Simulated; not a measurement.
Field-gradient calculation of TiSi$_{2}$

- system: TiSi$_{2}$ (Cmcm, 6 atoms in the cell)
- method: DFT, PBE, plane waves, PAW, no spin polarisation

The structure derives from a Materials Project entry. Figures and captions count atoms from 1; the log counts them from 0 in places.

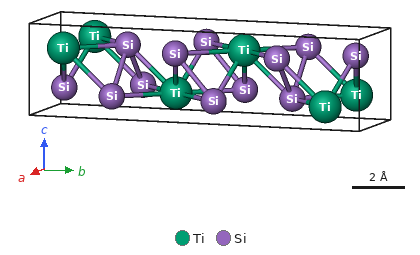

*The structure (ball-and-stick view of the cell 2 times as large as that of the calculation, set on its symmetry axes, seen slightly off an axis).*

Near neighbours in the crystal (not all of them lie inside the picture): Ti has 10 Si at 2.58 to 2.81 Å; Si has 2 Si at 2.38 Å and 6 Ti at 2.58 to 2.81 Å; Si has 4 Si at 2.51 Å and 4 Ti at 2.66 to 2.67 Å.

Input
```yaml
crystal:
  lattice:
    - [1.765105025, -6.759281535, 0.0]
    - [1.765105025, 6.759281535, 0.0]
    - [0.0, 0.0, 3.56517397]
  atoms:
    - { symbol: Ti, position: [0.89688192, 0.10311808, 0.75] }
    - { symbol: Ti, position: [0.10311808, 0.89688192, 0.25] }
    - { symbol: Si, position: [0.55825145, 0.44174855, 0.75] }
    - { symbol: Si, position: [0.44174855, 0.55825145, 0.25] }
    - { symbol: Si, position: [0.24968518, 0.75031482, 0.75] }
    - { symbol: Si, position: [0.75031482, 0.24968518, 0.25] }
kpoints:
  mp_grid: { grid: [10, 10, 9], shift: [0.5, 0.5, 0.5] }
scf:
  occupations: { method: fermi_dirac, width: 0.05 }
hamiltonian:
  xc: pbe
  pseudopotentials: { kind: paw }
output:
  forces: true
  stress: true
  populations: true
  efg: { quadrupole_moments_barn: { Ti: 0.247 }, contact_densities: true }
```

Command:
```bash
dft run input.yaml --threads 1 --pin off --max-ram 3072MiB --backend cpu --events-out ev --progress --plain --runs-dir out
```

Log
```
Engine: dft, aarch64-unknown-linux-gnu
Pseudopotentials: kind: paw
Pseudopotential: Ti, paw, valence charge 12, recommended cutoff 420 eV (normal), Ti.paw
Pseudopotential: Si, paw, valence charge 4, recommended cutoff 420 eV (normal), Si.paw
Functional definition: PBE
  parameter kappa = 0.804
  parameter beta = 0.06672455060314922
  exchange = pbe_x(kappa = kappa, mu = beta*pi^2/3)
  correlation = pbe_c(beta = beta)
Crystal: 6 atoms, lattice volume = 85.071 Å³
Basis set: ecut = 420 eV, 1669 PW (Γ), exchange–correlation on 96×96×48 points (8 copies of the dense FFT grid, shifted against one another)
Bands: 26, of which v1, the nominal top of the filled ones, is band 20 counted from 1 (19 counted from 0)
Symmetry: 8 space group operations
Space group: Cmcm (ITA 63), of the structure as read, at distance tolerance 4.4e-5 Å
k-points: 150 of 900
Non-local potential: Ti, projectors of the file, l = 0: 3, l = 1: 2, l = 2: 3, l = 3: 1
Non-local potential: Si, projectors of the file, l = 0: 2, l = 1: 2, l = 2: 2
PAW form: soft (Blöchl's): semilocal exchange-correlation on the pseudo side does not see the compensation charge
PAW one-centre angular grid: Ti, 590 points (default); XC on 64 Gauss nodes
PAW one-centre angular grid: Si, 110 points (default); XC on 64 Gauss nodes
Initial density: superposition of atomic densities (neutral atoms: chi_scale 0, normalization atom), corrected by the library's trained network
Initial wavefunctions: pseudopotential atomic-orbital guess
Functional: x = pbe(κ = 0.804, μ = 0.2195149727645171), c = pbe(β = 0.06672455060314922)
SCF iter   1: F=—  HF=-7545.969540 eV  |F-HF|=—  |Δ(HF+E_count)|=         —  Δρ=5.86e-3  dr2=4.55e-2  ethr=1.77e-3  ⟨swp⟩=6.3  Hψ=19857  notcnv=0
preconditioner: auto → Kerker (q_TF=auto, 2.406 Å⁻¹)  [metal: Δε(μ)=0.007 eV  Ē_g=6.414 eV  σ=0.050 eV  W_gap=0.04  n_scr=18 (ndim 8)  ℏωp=19.7 eV  f_vac=0.000  D(μ)=1.81/eV (n_scr^D=10)]
SCF iter   2: F=—  HF=-7545.964545 eV  |F-HF|=—  |Δ(HF+E_count)|=   4.99e-3  Δρ=2.37e-3  dr2=7.88e-3  ethr=1.14e-4  ⟨swp⟩=2.0  Hψ=5967  notcnv=0  defer=25
SCF iter   3: F=—  HF=-7545.963927 eV  |F-HF|=—  |Δ(HF+E_count)|=   6.18e-4  Δρ=6.06e-4  dr2=6.57e-4  ethr=1.97e-5  ⟨swp⟩=2.0  Hψ=4344  notcnv=0  defer=25
SCF iter   4: F=—  HF=-7545.963870 eV  |F-HF|=—  |Δ(HF+E_count)|=   5.77e-5  Δρ=1.21e-4  dr2=2.64e-5  ethr=1.64e-6  ⟨swp⟩=2.2  Hψ=4677  notcnv=0  defer=25
SCF iter   5: F=—  HF=-7545.963950 eV  |F-HF|=—  |Δ(HF+E_count)|=   8.02e-5  Δρ=2.64e-5  dr2=9.17e-7  ethr=6.61e-8  ⟨swp⟩=2.0  Hψ=5115  notcnv=0  defer=25
SCF iter   6: F=-7545.963950 eV  HF=-7545.963950 eV  |F-HF|=1.42e-8  |Δ(HF+E_count)|=   9.12e-9  Δρ=5.17e-6  dr2=3.04e-8  ethr=2.50e-10  ⟨swp⟩=6.4  Hψ=16751  notcnv=0
SCF 1 converged in 6 iterations: F = -7545.963950 eV  dr2 = 3.04e-8
  greatest PAW one-centre occupation: 0.999 electrons in one spin orbital (limit 2), on the Ti atom at site 1 (counted from 0), in its partial waves of l = 0
```

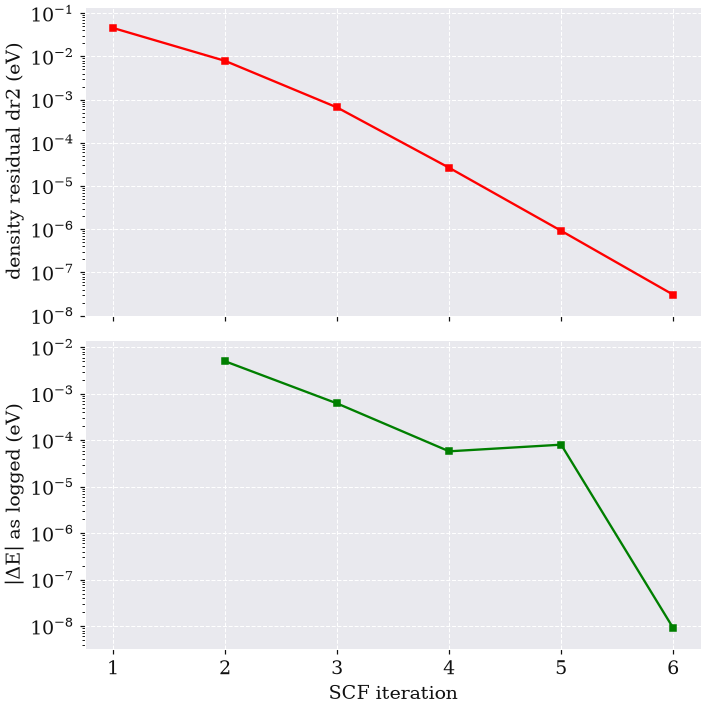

*Convergence of the self-consistent field: density residual dr2 and size of the energy change against the SCF iteration.*

The residual falls at every step.

```
SCF converged after 6 iterations
Free energy (F): -7545.963950 eV
Harris-Foulkes:  -7545.963950 eV  (|F-HF|=1.42e-8)
Internal energy: -7545.949725 eV  (E = F + TS)
E sigma→0 (E₀):  -7545.956837 eV
Entropy (-TS):   -0.014225 eV (-2.371 meV/atom)
Fermi energy:    12.949026 eV
--- Per-component energies (eV) ---
  E_band       = -223.582035
  E_kinetic    = 720.756810
  E_local      = -2069.740279  (includes V_loc(G=0)·N_el)
  E_nonlocal   = 118.716837
  E_hartree    = 900.661248
  E_xc         = -423.444336
  E_vxc        = -441.475695  (∫ρ·V_xc dr)
  E_paw        = -4147.082346  (= ΣΔE_a)
  E_vpaw       = -353.159304  (= ΣTr[D̂ρ^β])
  E_aug_tail   = 0.000284  (compensation charges beyond the density's cutoff)
  E_ewald      = -2645.817945
  E_smearing   = -0.014225  (= −TS)
  E_closure    = -0.000000  (closes the sum)
  Σ components = -7545.963950   (vs F -7545.963950, Δ=0.00e0)
--- Forces (eV/Å), atoms counted from 1 ---
  atom   1  Ti     0.00000000    -0.00149385     0.00000000
  atom   2  Ti     0.00000000     0.00149385     0.00000000
  atom   3  Si     0.00000000    -0.18368166     0.00000000
  atom   4  Si     0.00000000     0.18368166     0.00000000
  atom   5  Si     0.00000000     0.00229956     0.00000000
  atom   6  Si     0.00000000    -0.00229956     0.00000000
  max |Σ_I F_I| component: 5.59e-17 eV/Å
--- Stress (GPa, compression-positive) ---
        1.703936       0.000000       0.000000
        0.000000       1.684301       0.000000
        0.000000       0.000000       2.175788
  P = ⅓ Tr σ = 1.8547 GPa (18.547 kbar)
--- PAW observables at the nuclei: V_zz in 10²¹ V/m², potentials from the cell's mean, atoms counted from 1 ---
  atom   1  Ti V_zz =    -0.874900   η = 0.1787   by run symmetry: allowed   C_q = -5.2253 MHz
            electrostatic potential = -2531.463971 V   contact ρ = 56780.882910 e/Å³
  atom   2  Ti V_zz =    -0.874900   η = 0.1787   by run symmetry: allowed   C_q = -5.2253 MHz
            electrostatic potential = -2531.463971 V   contact ρ = 56780.882910 e/Å³
  atom   3  Si V_zz =    +4.038730   η = 0.2493   by run symmetry: allowed
            electrostatic potential = -1364.743175 V   contact ρ = 12812.020827 e/Å³
  atom   4  Si V_zz =    +4.038730   η = 0.2493   by run symmetry: allowed
            electrostatic potential = -1364.743175 V   contact ρ = 12812.020827 e/Å³
  atom   5  Si V_zz =    -2.074378   η = 0.0267   by run symmetry: allowed
            electrostatic potential = -1364.429196 V   contact ρ = 12811.110513 e/Å³
  atom   6  Si V_zz =    -2.074378   η = 0.0267   by run symmetry: allowed
            electrostatic potential = -1364.429196 V   contact ρ = 12811.110513 e/Å³
--- Band table (eV; the first three rows and the last of 150) ---
  k-point 0: bands = ["-43.8299", "-43.8208", "-20.1876", "-20.1572", "-20.1438", "-20.1423", "-20.1155", "-20.1004", "0.0266", "2.1795", "4.5730", "8.6228", "9.5013", "9.8702", "9.9099", "10.6708", "10.8347", "11.2117", "11.2457", "13.2662", "13.4162", "13.8127", "13.9951", "14.3524", "14.8674", "14.9932"]
  k-point 1: bands = ["-43.8286", "-43.8205", "-20.1846", "-20.1581", "-20.1551", "-20.1433", "-20.1273", "-20.1006", "0.3165", "2.4253", "4.8130", "7.4893", "8.5748", "9.3189", "9.9871", "10.6230", "11.0702", "11.2664", "11.8970", "12.8727", "12.9287", "13.6342", "14.7289", "14.8181", "14.9928", "15.2378"]
  k-point 2: bands = ["-43.8263", "-43.8203", "-20.1854", "-20.1798", "-20.1515", "-20.1427", "-20.1386", "-20.1046", "0.8875", "2.9140", "5.0038", "6.2237", "7.1973", "9.6370", "9.6707", "10.3319", "11.2043", "11.2700", "12.1867", "12.5695", "13.1119", "13.6671", "14.5631", "14.7152", "15.0649", "15.1751"]
  k-point 149: bands = ["-43.8222", "-43.8222", "-20.2062", "-20.2062", "-20.1380", "-20.1380", "-20.1228", "-20.1228", "3.0825", "3.0825", "3.7152", "3.7152", "9.1805", "9.1805", "9.8071", "9.8071", "10.9171", "10.9171", "12.1081", "12.1081", "13.4450", "13.4450", "14.6390", "14.6390", "15.4084", "15.4084"]
--- Löwdin populations: 6 sites ---
  site symbol       q [e]
     0     Ti     11.6192
     1     Ti     11.6192
     2     Si      4.1327
     3     Si      4.1327
     4     Si      4.0429
     5     Si      4.0429
  spilling = 0.010261 (of n_electrons = 40.000000)
```

File populations.tsv
```
# site	symbol	l	j	q
# orbitals = lowdin
# n_electrons = 40.000000
# spilling = 0.010261
0	Ti	0_3S	-	1.887089
0	Ti	0_4S	-	0.473039
0	Ti	1_3P	-	5.985668
0	Ti	2_3D	-	3.273383
1	Ti	0_3S	-	1.887089
1	Ti	0_4S	-	0.473039
1	Ti	1_3P	-	5.985668
1	Ti	2_3D	-	3.273383
2	Si	0_3S	-	1.252343
2	Si	1_3P	-	2.880326
3	Si	0_3S	-	1.252343
3	Si	1_3P	-	2.880326
4	Si	0_3S	-	1.229477
4	Si	1_3P	-	2.813447
5	Si	0_3S	-	1.229477
5	Si	1_3P	-	2.813447
```

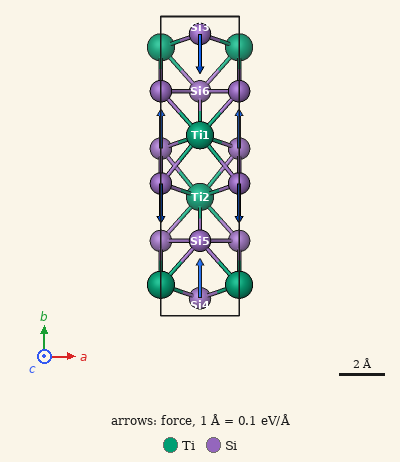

*Forces on the atoms as blue arrows (ball-and-stick view of the cell 2 times as large as that of the calculation, set on its symmetry axes, along the c axis; atoms are numbered from 1 in the order of the input); the smallest are left out.*

The largest act on Si3, Si4 (0.18 eV/Å). The geometry is not a stationary point of this energy.

Key numbers

```tsv
quantity	value
outcome	converged
space group (tolerance 0.01 Å)	Cmcm (63)
electrons treated	40
free energy	−7545.9639 eV
Fermi energy	12.949 eV
pressure	1.85 GPa
field gradient V_zz (10²¹ V/m²)	Ti −0.87, Ti −0.87, Si 4.04, Si 4.04, Si −2.07, Si −2.07
largest force (length of the vector)	0.184 eV/Å
hardware	1 thread of Arm Neoverse V2, 112 GiB of memory available, shared host
wall time	25 s
peak memory	0.54 GiB
```

Settings chosen away from the usual ones: kpoints.mp_grid.shift = [0.5, 0.5, 0.5].
